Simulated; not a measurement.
# B2O: short molecular dynamics, part 2 of 4

This session takes B2O and sets out to follow short trajectories in a supercell.

DFT PBEsol, scalar-relativistic, plane waves, PAW.

**9. A trajectory at 1200 K**

66 steps of 1.5 fs with a Langevin thermostat, velocities drawn for 1200 K, at 1.06 times the reference volume. The positions go on from an earlier stage's last frame.

File input.yaml:

```yaml
crystal:
  lattice:
    - [2.5717561847, 4.4544123767, 0.0]
    - [2.5717561848, -4.4544123766, 0.0]
    - [0.0, 0.0, -10.3956945683]
  atoms:
    - { symbol: B, position: [0.5003467596, 0.0018466014, 0.5945902403] }
    - { symbol: B, position: [0.5053317903, 0.5372236394, 0.5629532736] }
    - { symbol: B, position: [-0.0282970375, -0.0074685887, 0.5769170971] }
    - { symbol: B, position: [-0.0107082356, 0.5068800031, 0.56653234] }
    - { symbol: B, position: [-0.0695324589, -0.0074325139, 0.4165428217] }
    - { symbol: B, position: [-0.0513988137, 0.5054501895, 0.4051871753] }
    - { symbol: B, position: [0.4791963886, -0.0005559065, 0.4210110335] }
    - { symbol: B, position: [0.4089627836, 0.4989329635, 0.3940861021] }
    - { symbol: B, position: [0.3168369783, 0.6442169762, 1.0635707606] }
    - { symbol: B, position: [0.2795118308, 0.158417388, 1.0620480204] }
    - { symbol: B, position: [0.9487397676, 0.7372642924, 1.0707541987] }
    - { symbol: B, position: [0.9596499941, 0.3419129932, 0.9104252376] }
    - { symbol: B, position: [0.3401023485, 0.4292685137, -0.0248445609] }
    - { symbol: B, position: [0.248430126, 0.8803619597, 0.1441842597] }
    - { symbol: B, position: [0.7399256716, 0.4767115548, -0.0554083329] }
    - { symbol: B, position: [0.6322108695, 0.7068818373, -0.0127034733] }
    - { symbol: O, position: [0.3315218488, 0.6705393546, 0.6369400551] }
    - { symbol: O, position: [0.3360838605, 0.199749799, 0.6120973134] }
    - { symbol: O, position: [0.8170398763, 0.7047983997, 0.6360469878] }
    - { symbol: O, position: [0.8573706524, 0.2348855178, 0.6376804389] }
    - { symbol: O, position: [0.143025157, 0.289789186, 0.3432244607] }
    - { symbol: O, position: [0.1661002501, 0.809291459, 0.3503186099] }
    - { symbol: O, position: [0.6492021582, 0.3618155569, 0.364384208] }
    - { symbol: O, position: [0.6177600134, 0.8333884977, 0.3395538034] }
basis:
  ecutwfc: 420
kpoints:
  mp_grid: { grid: [6, 6, 2], shift: [0.5, 0.5, 0.5] }
hamiltonian:
  xc: pbesol
scf:
  occupations: { method: fermi_dirac, width: 0.1034 }
  lower_state_search: "off"
  convergence: { dr2_threshold: 1.0e-07 }
output:
  forces: true
  stress: true
md:
  timestep: 1.5
  n_steps: 66
  ensemble: nvt_langevin
  temperature: 1200.0
  initial_velocities: maxwell_boltzmann
  seed: 67944
  friction: 0.02
```

Started as:

```console
$ dft run input.yaml --threads 4 --pin off --max-ram 9216MiB --backend cpu --events-out ev --progress --plain --runs-dir out
```

The log of the run (excerpt; [...] marks lines left out):

```text
Warning: md: disabling space-group detection — thermal motion breaks the input geometry's symmetry, so no spatial operation reduces the k-mesh or symmetrises the density; time reversal is kept, so that k and −k are solved as one point where they differ and the mesh holds both, and exact [...]
Warning: output.stress: scf.convergence.dr2_threshold = 1e-7 eV (the SCF's general default) is looser than the 2.4e-9 eV advised for a printed stress (1e-10 eV for each atom of the cell: 24). What an SCF threshold leaves in a stress goes as its square root, and in the free energy as the [...]
Warning: RAYON_NUM_THREADS=4 ignored (pool sized by the plan → 4); use --threads N
[...]
Pseudopotentials: kind: paw
[...]
Bands: 72, of which v1, the nominal top of the filled ones, is band 48 counted from 1 (47 counted from 0)
Symmetry: 1 space group operations
k-points: 36 of 72 (time reversal used)
[...]
SCF iter   1: F=—  HF=-6920.695194 eV  |F-HF|=—  |Δ(HF+E_count)|=         —  Δρ=1.28e-2  dr2=3.61e-1  ethr=1.77e-3  ⟨swp⟩=7.3  Hψ=12439  notcnv=0  defer=262
[...]
md step     0: t =     0.00 fs  T =  1150.0 K  F+E_penalty+E_count = -6920.61032845 eV  E_kin = 3.567576 eV  P_inst = -7.6580 GPa  (9 SCF iters)
[...]
md step     2: t =     3.00 fs  T =  1424.3 K  F+E_penalty+E_count = -6921.40284981 eV  E_kin = 4.418581 eV  P_inst = -7.7320 GPa  (9 SCF iters)
[...]
md step     3: t =     4.50 fs  T =  1529.6 K  F+E_penalty+E_count = -6922.05448658 eV  E_kin = 4.745196 eV  P_inst = -8.2285 GPa  (8 SCF iters)
```

**10. More of the same log: dynamics (nvt_langevin) at 1200 K, volume x 1.06**

The log, continued (excerpt; [...] marks lines left out):

```text
md step     4: t =     6.00 fs  T =  1700.6 K  F+E_penalty+E_count = -6922.66441021 eV  E_kin = 5.275589 eV  P_inst = -8.6768 GPa  (8 SCF iters)
[...]
md step    19: t =    28.50 fs  T =  1335.2 K  F+E_penalty+E_count = -6923.54409952 eV  E_kin = 4.142105 eV  P_inst = -13.2043 GPa  (7 SCF iters)
[...]
md step    34: t =    51.00 fs  T =  1207.1 K  F+E_penalty+E_count = -6923.75551758 eV  E_kin = 3.744806 eV  P_inst = -9.5503 GPa  (7 SCF iters)
[...]
  atom   7  B      1.98057580     0.51964746    -1.52340392
  atom   8  B     -0.88548379    -0.02550686    -0.20919632
[...]
--- Stress (GPa, compression-positive) ---
      -20.243716      -9.400499      -1.101056
       -9.400502     -22.338495       1.567453
       -1.101062       1.567452       1.227735
  P = ⅓ Tr σ = -13.7848 GPa (-137.848 kbar)
--- MD trajectory: 66 steps, t = 0.0 → 99.0 fs ---
  final state: T = 1348.6 K   F+E_penalty+E_count = -6923.89037792 eV   E_kin = 4.183570 eV
```

Wall time 7.4 min (4 threads of Intel Xeon Platinum 8488C (Sapphire Rapids), shared host); peak memory 1.3 GiB.

**11. Along the run**

One row in 3; energies are changes from the first frame, and the pressure holds the kinetic part:

```csv
time (fs),T (K),potential (meV/atom),pressure (GPa)
0.0,1150,0.0,-7.7
4.5,1530,-60.2,-8.2
9.0,1952,-116.4,-9.3
13.5,1923,-122.4,-10.2
18.0,1683,-129.3,-12.1
22.5,1602,-132.1,-13.3
27.0,1509,-126.9,-13.3
31.5,1163,-108.9,-12.1
36.0,1317,-112.2,-10.0
40.5,1510,-145.4,-9.3
45.0,1533,-164.9,-9.7
49.5,1289,-139.9,-9.4
54.0,1109,-112.8,-9.8
58.5,1024,-116.3,-10.0
63.0,1296,-139.8,-9.8
67.5,1438,-171.3,-10.1
72.0,1489,-191.5,-11.2
76.5,1195,-181.5,-11.5
81.0,1212,-149.3,-9.9
85.5,1202,-158.3,-10.1
90.0,1488,-180.2,-11.5
94.5,1425,-153.4,-11.6
99.0,1349,-136.7,-11.9
```

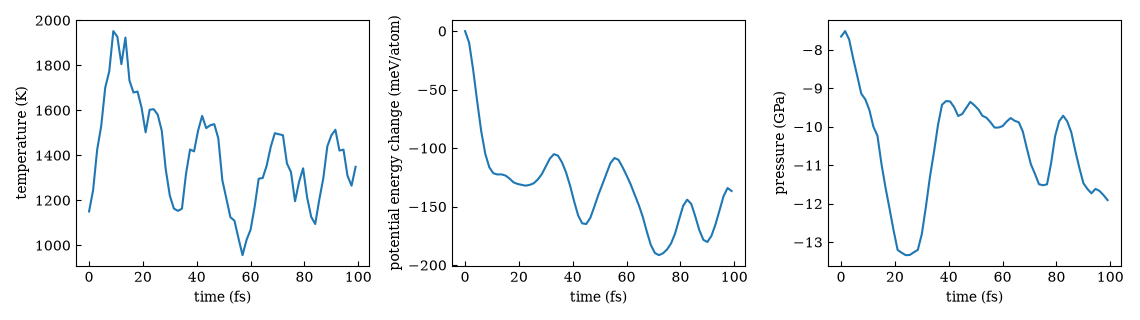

Traces against time.

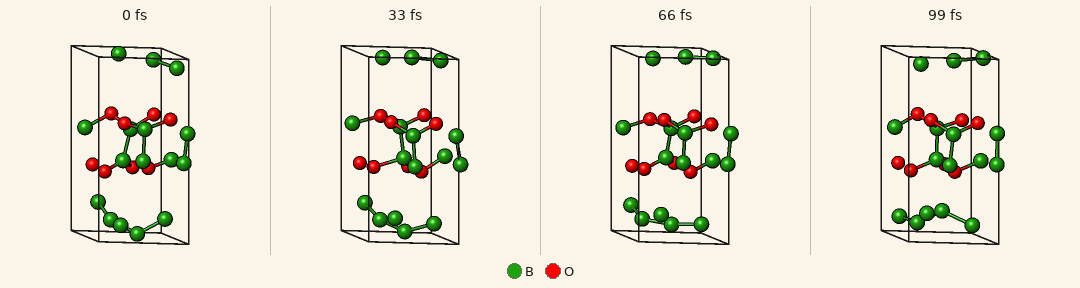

Four frames. Bonds are those of the first frame, kept until they stretch by 40 %. Each atom of the cell is drawn once.

Positions and forces at chosen times:

```xyz
24
Lattice="2.572 4.454 0.000 2.572 -4.454 0.000 0.000 0.000 -10.396" Properties=species:S:1:pos:R:3:forces:R:3 pbc="T T T" time_fs=66.0 T_K=1355
B     1.269    2.252   -5.982   -0.415   -1.290    1.006
B     2.502    0.072   -5.933   -1.115   -1.757   -0.739
B    -0.034    0.113   -6.024   -0.075   -1.465    1.093
B     1.165   -2.341   -5.887    2.193    0.882    0.718
B    -0.073   -0.095   -4.286    0.124    0.759    0.697
B     1.315   -2.517   -4.141   -0.565    0.949   -0.138
B     1.403    1.984   -4.258   -0.961    1.452    1.180
B     2.415   -0.250   -4.268    1.279    1.889    0.520
B     2.473   -2.103  -11.047    0.257    0.138    0.636
B     1.856   -0.099  -11.513   -0.027   -0.237   -0.263
B     4.063    0.923  -10.854    2.383   -0.499   -1.146
B     3.556    2.281   -9.964    1.492    1.561    0.129
B     2.013   -0.866    0.571   -1.582    0.030    1.333
B     3.216   -3.637   -1.224   -2.825    2.275    1.469
B     2.637    1.030    0.377   -2.023   -4.334    0.056
B     3.223   -0.571   -0.397    2.273    1.231   -1.278
O     2.488   -1.519   -6.305    1.410    0.112   -1.454
O     1.163    0.774   -6.596    0.968    0.200   -0.066
O     3.720    0.700   -6.543    0.590    0.208   -0.188
O     2.662    2.967   -6.393   -2.688   -0.018   -1.199
O     1.156   -0.731   -3.704    1.116   -2.233   -0.564
O     2.729   -3.102   -3.520   -2.458    0.340   -1.910
O     2.631    1.421   -3.586   -0.306   -0.025    0.118
O     3.741   -0.840   -3.785    0.955   -0.170   -0.011
24
Lattice="2.572 4.454 0.000 2.572 -4.454 0.000 0.000 0.000 -10.396" Properties=species:S:1:pos:R:3:forces:R:3 pbc="T T T" time_fs=99.0 T_K=1349
B     1.264    2.141   -5.891   -1.673   -1.125   -1.241
B     2.421   -0.152   -5.920    0.724    0.216   -0.392
B     0.030   -0.229   -5.992   -1.845    1.739    1.551
B     1.265   -2.302   -5.911   -1.060   -2.342    0.135
B    -0.147   -0.098   -4.270    1.252   -1.419    0.171
B     1.018   -2.381   -4.172    1.385    0.793   -0.142
B     1.080    2.023   -4.153    1.981    0.520   -1.523
B     2.423   -0.212   -4.159   -0.885   -0.026   -0.209
B     2.592   -1.830  -10.853   -1.864   -2.398    0.833
B     1.568   -0.154  -11.615    4.111   -2.734   -1.693
B     4.012    1.039  -10.814    3.385   -1.738   -2.976
B     3.544    2.297   -9.980    0.454    1.650    1.089
B     1.694   -0.726    0.836    1.721    1.846   -1.741
B     3.200   -3.743   -0.587   -4.862    3.244    2.089
B     2.953    0.621    0.655   -3.350   -1.676    0.776
B     3.167   -0.481   -1.178    0.531    1.705    2.242
O     2.524   -1.737   -6.573   -0.375    1.264    1.641
O     1.128    0.557   -6.570    1.939   -0.040    0.684
O     3.671    0.573   -6.319    0.658    0.265   -1.444
O     2.525    2.821   -6.461   -0.443   -0.406   -0.859
O     1.123   -0.963   -3.603    0.638    0.157    0.137
O     2.454   -3.149   -3.713   -1.399    0.114    0.890
O     2.318    1.268   -3.604    1.908    0.232   -0.643
O     3.856   -0.886   -3.700   -2.928    0.161    0.624
```

Pair distribution functions g(r) over the second half, up to half the cell's height:

```
r (Å)  B-O  B-B
 1.25  0.0  0.0
 1.35  0.2  0.0
 1.45  2.6  0.2
 1.55  6.4  1.2
 1.65  3.4  2.6
 1.75  1.1  3.1
 1.85  0.5  1.9
 1.95  0.0  0.7
 2.05  0.0  0.6
 2.15  0.0  0.4
```

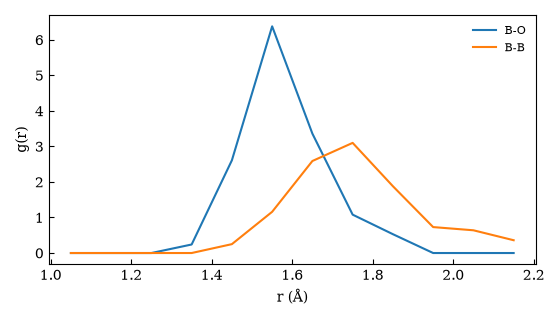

Pair distribution functions, second half of the run.

**12. A check of the last frame with more k-points**

File input.yaml:

```yaml
crystal:
  lattice:
    - [2.5717561847, 4.4544123767, 0.0]
    - [2.5717561848, -4.4544123766, 0.0]
    - [0.0, 0.0, -10.3956945683]
  atoms:
    - { symbol: B, position: [0.4860324692, 0.005386745, 0.5666357599] }
    - { symbol: B, position: [0.4534991885, 0.4877314149, 0.5694285548] }
    - { symbol: B, position: [0.9801132719, 0.0314615712, 0.5763950249] }
    - { symbol: B, position: [0.9874649249, 0.5043126986, 0.5686292878] }
    - { symbol: B, position: [0.9604654906, 0.9825365026, 0.410756479] }
    - { symbol: B, position: [0.9306157761, 0.4651764476, 0.4013030549] }
    - { symbol: B, position: [0.4370068102, 0.9827647161, 0.3995374809] }
    - { symbol: B, position: [0.4472308899, 0.4948746, 0.400091173] }
    - { symbol: B, position: [0.2984448596, 0.7093030765, 0.0440011892] }
    - { symbol: B, position: [0.2876805712, 0.3221710741, 0.1172425212] }
    - { symbol: B, position: [0.8966391921, 0.6633215913, 0.0402549421] }
    - { symbol: B, position: [0.9467430881, 0.431148113, 0.959971864] }
    - { symbol: B, position: [0.2478493319, 0.4107668552, 0.9195607677] }
    - { symbol: B, position: [0.2019436125, 0.0423303271, 0.0565089198] }
    - { symbol: B, position: [0.6439176012, 0.5045136673, 0.9370312027] }
    - { symbol: B, position: [0.5617762029, 0.6697135734, 0.1133209511] }
    - { symbol: O, position: [0.2958599986, 0.6857537842, 0.6322976563] }
    - { symbol: O, position: [0.2817671769, 0.1566789377, 0.6319706305] }
    - { symbol: O, position: [0.7781180537, 0.6494721, 0.6078190759] }
    - { symbol: O, position: [0.8076978052, 0.174298793, 0.6215478565] }
    - { symbol: O, position: [0.1101908187, 0.3264336992, 0.3466053546] }
    - { symbol: O, position: [0.1237237908, 0.8306662379, 0.3571952245] }
    - { symbol: O, position: [0.5929337954, 0.3082284428, 0.3467113634] }
    - { symbol: O, position: [0.6501189096, 0.8491212681, 0.3559431253] }
basis:
  ecutwfc: 420
kpoints:
  mp_grid: { grid: [12, 12, 4] }
hamiltonian:
  xc: pbesol
scf:
  occupations: { method: fermi_dirac, width: 0.1034 }
output:
  forces: true
  stress: true
  eigenvalues: true
  populations: true
```

Started as:

```console
$ dft run input.yaml --threads 4 --pin off --max-ram 9216MiB --backend cpu --events-out ev --progress --plain --runs-dir out
```

The log of the run (excerpt; [...] marks lines left out):

```text
Warning: RAYON_NUM_THREADS=4 ignored (pool sized by the plan → 4); use --threads N
[...]
Pseudopotentials: kind: paw
Pseudopotential: B, paw, valence charge 3, recommended cutoff 420 eV (normal), B.paw
Pseudopotential: O, paw, valence charge 6, recommended cutoff 420 eV (normal), O.paw
Functional definition: PBEsol
[...]
Crystal: 24 atoms, lattice volume = 238.179 Å³
[...]
     4      B      2.6688
     5      B      2.6491
     6      B      2.6467
     7      B      2.6660
     8      B      2.8743
     9      B      2.9602
    10      B      3.1315
    11      B      2.9777
    12      B      2.9910
    13      B      3.0091
    14      B      2.9072
    15      B      2.9929
    16      O      6.2824
    17      O      6.2861
    18      O      6.3155
    19      O      6.2534
    20      O      6.2833
    21      O      6.2675
    22      O      6.2650
    23      O      6.2715
  spilling = 0.007501 (of n_electrons = 96.000000)
```

Wall time 1.7 min (4 threads of Intel Xeon Platinum 8488C (Sapphire Rapids), shared host); peak memory 3.4 GiB.

Site by site:

```csv
atom,Löwdin electrons
B1,2.63
B2,2.66
B3,2.64
B4,2.65
B5,2.67
B6,2.65
B7,2.65
B8,2.67
B9,2.87
B10,2.96
B11,3.13
B12,2.98
B13,2.99
B14,3.01
B15,2.91
B16,2.99
O17,6.28
O18,6.29
O19,6.32
O20,6.25
O21,6.28
O22,6.27
O23,6.27
O24,6.27
```

The Löwdin counts miss 0.72 of the 96 electrons, which the atomic orbitals do not span, so they are no charges.

(Part 2 of 4 ends here.)
